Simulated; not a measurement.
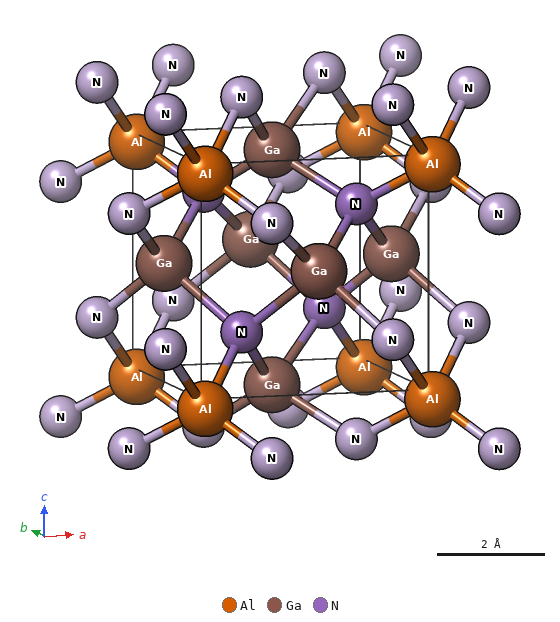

Fig. 1: The structure (ball-and-stick view of the cell of the calculation, seen slightly off an axis; neighbours outside the cell are drawn fainter). Near neighbours in the crystal (not all of them lie inside the picture): Al has 4 N at 1.69 to 2.20 Å; Ga has 4 N at 1.75 to 2.07 Å; N has 1 Al at 1.69 to 2.20 Å and 3 Ga at 1.75 to 2.07 Å.

**Single-point calculation, with input and output: AlGa3N4**

AlGa3N4 (P1, 8 atoms in the cell), computed with DFT PBEsol, scalar-relativistic, plane waves, PAW, no spin polarisation.

The structure derives from a Materials Project entry. It belongs to a series of runs on one base structure; here: all atoms moved at random (sigma 0.1 A a component). Figures and captions count atoms from 1; the log counts them from 0 in places.

## Log
```
Engine: dft, aarch64-unknown-linux-gnu
Pseudopotentials: kind: paw
Pseudopotential: Al, paw, valence charge 3, recommended cutoff 420 eV (normal), Al.paw
Pseudopotential: Ga, paw, valence charge 13, recommended cutoff 420 eV (normal), Ga.paw
Pseudopotential: N, paw, valence charge 5, recommended cutoff 420 eV (normal), N.paw
Functional definition: PBEsol
  exchange = pbesol_x
  correlation = pbesol_c
Crystal: 8 atoms, lattice volume = 89.416 Å³
Basis set: ecut = 420 eV, 1743 PW (Γ), exchange–correlation on 60×60×60 points (8 copies of the dense FFT grid, shifted against one another)
Bands: 39, of which v1, the nominal top of the filled ones, is band 31 counted from 1 (30 counted from 0)
Symmetry: 1 space group operations
Space group: P1 (ITA 1), of the structure as read, at distance tolerance 4.5e-5 Å
k-points: 112 of 216 (time reversal used)
Non-local potential: Al, projectors of the file, l = 0: 2, l = 1: 2, l = 2: 1
Non-local potential: Ga, projectors of the file, l = 0: 2, l = 1: 2, l = 2: 3, l = 3: 1
Non-local potential: N, projectors of the file, l = 0: 2, l = 1: 2, l = 2: 1
PAW form: soft (Blöchl's): semilocal exchange-correlation on the pseudo side does not see the compensation charge
PAW frozen core: Al, regenerated for the run's functional, and the local potential with it (the file was generated under x = pbe(κ = 0.804, μ = 0.2195149727645171), c = pbe(β = 0.06672455060314922))
PAW frozen core: Ga, regenerated for the run's functional, and the local potential with it (the file was generated under x = pbe(κ = 0.804, μ = 0.2195149727645171), c = pbe(β = 0.06672455060314922))
PAW frozen core: N, regenerated for the run's functional, and the local potential with it (the file was generated under x = pbe(κ = 0.804, μ = 0.2195149727645171), c = pbe(β = 0.06672455060314922))
PAW one-centre angular grid: Al, 110 points (default); XC on 64 Gauss nodes
PAW one-centre angular grid: Ga, 590 points (default); XC on 64 Gauss nodes
PAW one-centre angular grid: N, 110 points (default); XC on 64 Gauss nodes
Initial density: superposition of atomic densities (neutral atoms: chi_scale 0, normalization atom), corrected by the library's trained network
Initial wavefunctions: pseudopotential atomic-orbital guess
Functional: x = pbesol(κ = 0.804, μ = 0.12345679012345678), c = pbesol(β = 0.046)
SCF iter   1: F=—  HF=-13272.237002 eV  |F-HF|=—  |Δ(HF+E_count)|=         —  Δρ=1.15e-2  dr2=1.16e-1  ethr=1.77e-3  ⟨swp⟩=6.4  Hψ=18106  notcnv=0  defer=21
preconditioner: auto → Resta (q_TF=auto, 2.567 Å⁻¹)  ε∞=4.7  [insulator: Δε(μ)=1.386 eV  Ē_g=15.996 eV  σ=0.050 eV  W_gap=1.00  n_scr=26 (ndim 8)  ℏωp=30.9 eV  f_vac=0.000  D(μ)=0.00/eV (n_scr^D=0)  ε∞_Penn≈4.7]
SCF iter   2: F=—  HF=-13272.204906 eV  |F-HF|=—  |Δ(HF+E_count)|=   3.21e-2  Δρ=1.90e-3  dr2=2.68e-3  ethr=1.87e-4  ⟨swp⟩=2.0  Hψ=6902  notcnv=0  defer=236
SCF iter   3: F=—  HF=-13272.204623 eV  |F-HF|=—  |Δ(HF+E_count)|=   2.83e-4  Δρ=8.83e-4  dr2=5.56e-4  ethr=4.32e-6  ⟨swp⟩=2.9  Hψ=7633  notcnv=0  defer=236
SCF iter   4: F=—  HF=-13272.204639 eV  |F-HF|=—  |Δ(HF+E_count)|=   1.65e-5  Δρ=3.93e-4  dr2=1.44e-4  ethr=8.98e-7  ⟨swp⟩=3.0  Hψ=7578  notcnv=0  defer=236
SCF iter   5: F=—  HF=-13272.204599 eV  |F-HF|=—  |Δ(HF+E_count)|=   4.02e-5  Δρ=1.03e-4  dr2=9.01e-6  ethr=2.33e-7  ⟨swp⟩=2.0  Hψ=7377  notcnv=0  defer=236
SCF iter   6: F=—  HF=-13272.204629 eV  |F-HF|=—  |Δ(HF+E_count)|=   2.97e-5  Δρ=4.86e-5  dr2=2.11e-6  ethr=1.45e-8  ⟨swp⟩=2.0  Hψ=7582  notcnv=0  defer=236
SCF iter   7: F=-13272.204628 eV  HF=-13272.204628 eV  |F-HF|=9.92e-9  |Δ(HF+E_count)|=   6.76e-7  Δρ=1.03e-5  dr2=7.32e-8  ethr=1.61e-10  ⟨swp⟩=11.6  Hψ=30555  notcnv=0
SCF 1 converged in 7 iterations: F = -13272.204628 eV  dr2 = 7.32e-8
  greatest PAW one-centre occupation: 0.996 electrons in one spin orbital (limit 2), on the Ga atom at site 3 (counted from 0), in its partial waves of l = 2
```

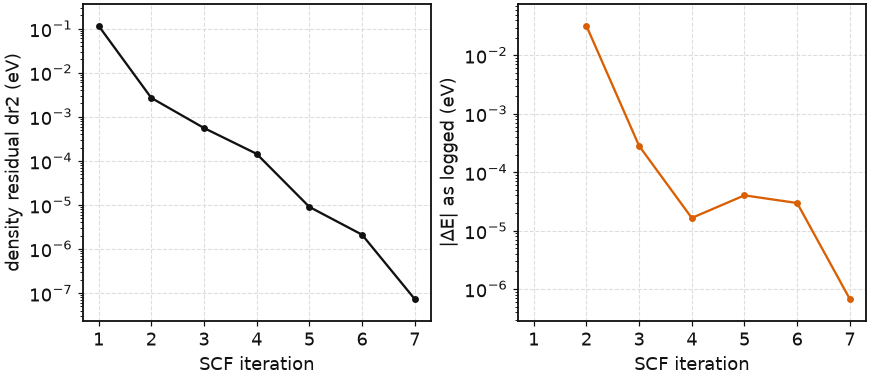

Fig. 2: Convergence of the self-consistent field: density residual dr2 and size of the energy change against the SCF iteration. The residual falls at every step.

```
SCF converged after 7 iterations
Free energy (F): -13272.204628 eV
Harris-Foulkes:  -13272.204628 eV  (|F-HF|=9.92e-9)
Internal energy: -13272.204628 eV  (E = F + TS)
E sigma→0 (E₀):  -13272.204628 eV
Fermi energy:    9.947023 eV
--- Per-component energies (eV) ---
  E_band       = -29.606318
  E_kinetic    = 901.233833
  E_local      = -6546.275174  (includes V_loc(G=0)·N_el)
  E_nonlocal   = 1483.170788
  E_hartree    = 2987.492267
  E_xc         = -484.328769
  E_vxc        = -509.632819  (∫ρ·V_xc dr)
  E_paw        = -6805.060595  (= ΣΔE_a)
  E_vpaw       = -1333.075740  (= ΣTr[D̂ρ^β])
  E_aug_tail   = -0.000011  (compensation charges beyond the density's cutoff)
  E_ewald      = -4811.157435
  E_core_change = 2.720468  (= ΣΔE_core)
  E_smearing   = -0.000000  (= −TS)
  E_closure    = -0.000000  (closes the sum)
  Σ components = -13272.204628   (vs F -13272.204628, Δ=0.00e0)
--- Forces (eV/Å), atoms counted from 1 ---
  atom   1  Al    -1.81822081     1.10522998     5.93387809
  atom   2  Ga     3.22048183    -3.50406867     4.29053617
  atom   3  Ga    -0.34351052     0.46322774    -3.55283123
  atom   4  Ga     1.07270819    -2.66747517    -0.43912972
  atom   5  N     -1.59913752     2.27122550    -2.02116293
  atom   6  N     -0.57493759     3.00216177    -0.88403810
  atom   7  N      0.06511083    -1.25469939    -3.68451069
  atom   8  N     -0.02251796     0.58448188     0.35726311
  max |Σ_I F_I| component: 8.36e-5 eV/Å
--- Stress (GPa, compression-positive) ---
        9.835864      -8.994041       5.116909
       -8.994021       8.473256      -2.231732
        5.116892      -2.231667       2.711837
  P = ⅓ Tr σ = 7.0070 GPa (70.070 kbar)
--- Band table (eV; the first three rows and the last of 112) ---
  k-point 0: bands = ["-7.5055", "-6.0729", "-5.6520", "-5.1853", "-4.5888", "-4.5608", "-4.5311", "-4.4910", "-4.4777", "-4.3815", "-4.3191", "-4.2960", "-4.2640", "-4.2272", "-4.2064", "-4.1696", "-2.9416", "-2.6518", "-2.3388", "2.6236", "2.6371", "3.2707", "5.7548", "5.9881", "6.2398", "6.4850", "6.7339", "6.9342", "8.6472", "9.0698", "9.2046", "10.6797", "11.2438", "12.2373", "13.3913", "14.9107", "15.1903", "16.9473", "19.0594"]
  k-point 1: bands = ["-7.4510", "-6.0515", "-5.6604", "-5.1728", "-4.5849", "-4.5489", "-4.5248", "-4.4863", "-4.4733", "-4.3766", "-4.3395", "-4.3106", "-4.2815", "-4.2276", "-4.2069", "-4.1739", "-2.9702", "-2.8683", "-2.2667", "2.7022", "2.8267", "3.5358", "5.7325", "5.8683", "6.0599", "6.2828", "6.6125", "6.6869", "8.0457", "8.8682", "9.0508", "11.3803", "11.8869", "12.6258", "13.8679", "15.1297", "15.6272", "17.2459", "18.7869"]
  k-point 2: bands = ["-7.3362", "-5.9891", "-5.6891", "-5.1427", "-4.5725", "-4.5292", "-4.5011", "-4.4805", "-4.4577", "-4.3833", "-4.3572", "-4.3386", "-4.2963", "-4.2182", "-4.2065", "-4.1828", "-3.5290", "-2.8138", "-2.1281", "2.9656", "3.0680", "4.2480", "5.3651", "5.5510", "5.6608", "5.9506", "6.4557", "6.7545", "7.0208", "8.5324", "8.6732", "12.4404", "13.2945", "13.5325", "14.9910", "15.4967", "16.6086", "17.5291", "18.4112"]
  k-point 111: bands = ["-7.1234", "-5.9738", "-5.7091", "-5.1759", "-4.5689", "-4.5637", "-4.5187", "-4.4636", "-4.4346", "-4.3784", "-4.3118", "-4.2736", "-4.2531", "-4.2163", "-4.1701", "-3.5011", "-3.2191", "-2.9892", "-2.6141", "1.2909", "1.4440", "2.2058", "3.1394", "6.6445", "7.3801", "7.6393", "7.8743", "8.1425", "8.5675", "8.8376", "9.0672", "13.2330", "13.6377", "13.7899", "14.7582", "16.8136", "17.0181", "17.8216", "18.3276"]
```

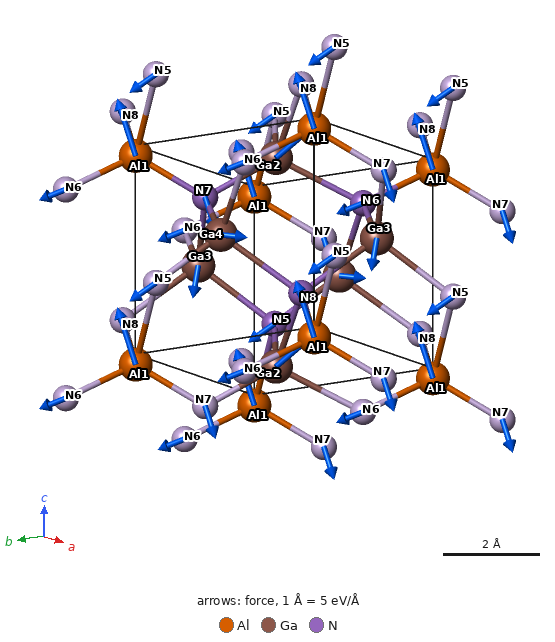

Fig. 3: Forces on the atoms as blue arrows (ball-and-stick view of the cell of the calculation, seen at an oblique angle; neighbours outside the cell are drawn fainter; atoms are numbered from 1 in the order of the input). The largest act on Ga2 (6.41 eV/Å); Al1 (6.30 eV/Å); N7 (3.89 eV/Å); Ga3 (3.60 eV/Å), among others. The geometry is not a stationary point of this energy.

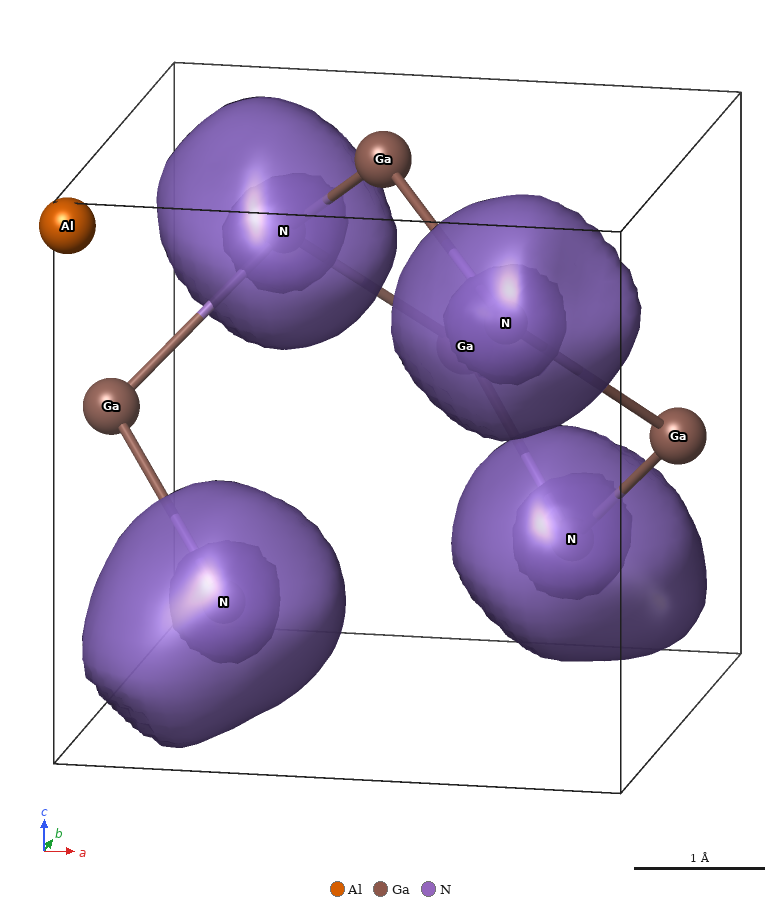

Fig. 4: Isosurface of the ELF at 0.7 (purple), seen slightly off an axis. Only the valence region is drawn (cores and ρ < 0.01 e/Å³ removed). Sticks mark near contacts. The outline is the cell set on symmetry axes. Profiles from the grid: Al–N (1.69 Å): the ELF peaks at about 0.90 between the atoms, which marks a shared but strongly polarised pair. Ga–N (1.75 Å): the ELF is about 0.55 at the midpoint. The fields are those of the smooth PAW valence density.

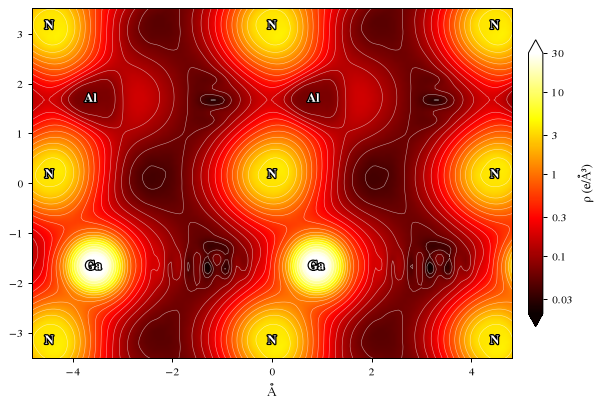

Fig. 5: Valence electron density on the (110) plane of the conventional cell. Atoms in the plane: Al, Ga and N. Al–N (1.69 Å): ρ at the midpoint is about 0.96 e/Å³. Ga–N (1.75 Å): ρ is about 1.1 e/Å³ halfway. Al–N (1.75 Å): the density is about 0.87 e/Å³ at the midpoint. Away from the nuclei the density in this plane falls to 0.02 e/Å³ at its lowest.

This output came from the following input.

## Input file
```yaml
crystal:
  lattice:
    - [4.47168536, 0.0, 0.0]
    - [0.0, 4.47168536, 0.0]
    - [0.0, 0.0, 4.47168536]
  atoms:
    - { symbol: Al, position: [0.0212385772, 0.0125482985, -0.0437705276] }
    - { symbol: Ga, position: [0.4695322478, 0.5250191167, -0.0294313235] }
    - { symbol: Ga, position: [0.5150313739, -0.0098586481, 0.5244618095] }
    - { symbol: Ga, position: [-0.0081558575, 0.5158746354, 0.5077858948] }
    - { symbol: "N", position: [0.7604431513, 0.7260774905, 0.2592450409] }
    - { symbol: "N", position: [0.7500640009, 0.2232658623, 0.7697045795] }
    - { symbol: "N", position: [0.2424721442, 0.7704565832, 0.7692404202] }
    - { symbol: "N", position: [0.2493743622, 0.2366166615, 0.2427641062] }
basis:
  ecutwfc: 420
kpoints:
  mp_grid: { grid: [6, 6, 6] }
hamiltonian:
  xc: pbesol
scf:
  occupations: { method: gaussian, width: 0.05 }
output:
  forces: true
  stress: true
  eigenvalues: true
  write_density: true
  write_potential: true
  elf: true
  volumetric_format: npy
```

Launched with:
```bash
dft run input.yaml --threads 2 --pin off --max-ram 5120MiB --backend cpu --events-out ev --progress --plain --runs-dir out
```

## Summary

```tsv
quantity	value
outcome	converged
space group (tolerance 0.01 Å)	P1 (1)
electrons treated	62
free energy	−13272.2046 eV
Fermi energy	9.947 eV
gap on the k-point mesh	1.47 eV
pressure	7.01 GPa
largest force (length of the vector)	6.408 eV/Å
hardware	2 threads of Arm Neoverse V2, 24 GiB of memory available, shared host
wall time	23 s (CPU time 45 s)
peak memory	0.53 GiB
```
